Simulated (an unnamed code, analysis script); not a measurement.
# Energy of YCo₄B against its magnetic moment

YCo₄B (space group P6/mmm, No. 191), with a = 5.020 Å and c = 6.893 Å. The total spin moment was held at a series of values (the cell holds 12 atoms), calculated in the unnamed code with the PBE functional (a plane-wave cutoff of 420 eV and 9 × 9 × 6 k-points). The second plot shows the slope dE/dM, which is the magnetic field needed to hold each moment (1 meV/μB is 17.3 T). Energies count from the state without a moment.

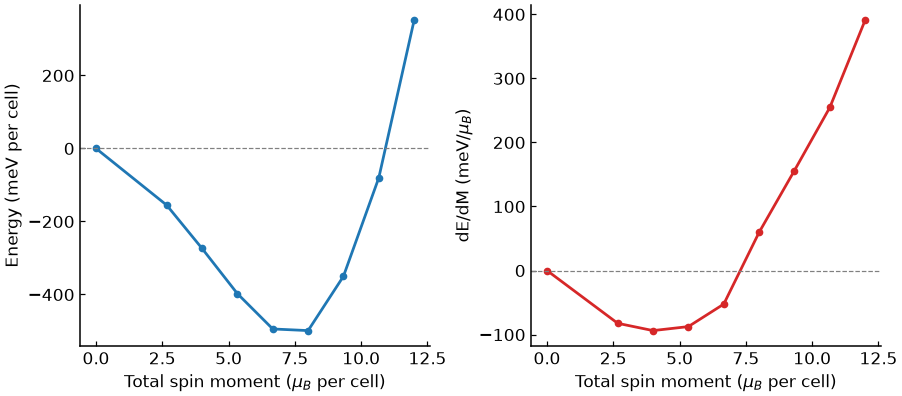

The curve falls from the start: without spin the crystal is unstable towards a moment, as by Stoner's criterion. A run with a free moment settles at 7.41 μB per cell, where the slope vanishes. The lowest point of the curve is 499 meV below the state without spin. Holding 12.00 μB would take about 6800 T, far more than any laboratory magnet gives. The real crystal is a ferromagnet below about 380 K (arXiv:1707.09868).

Wall times in the study that this comes from, which may hold more runs than are used here (unnamed code, YCo4B, 12 atoms, k-mesh 9×9×6, cutoff 420 eV), on shared hosts:

| run | level | hardware | runs | wall time |
| --- | --- | --- | --- | --- |
| SCF, from a saved state | PBE, spin-polarised | 2 threads of Arm Neoverse V2 | 1 | 52 s |
| SCF | PBE | 1 thread of Arm Neoverse V2 | 2 | 32 to 33 s each |
| SCF (stopped at its time limit) | PBE, spin-polarised | 1 thread of Arm Neoverse V2 | 1 | 10 min |
| SCF | PBE, spin-polarised | 1 thread of Arm Neoverse V2 | 12 | 2.5 to 5.1 min each |

Each time is that of one step. Some steps read the files of earlier runs, which need not all be listed here.
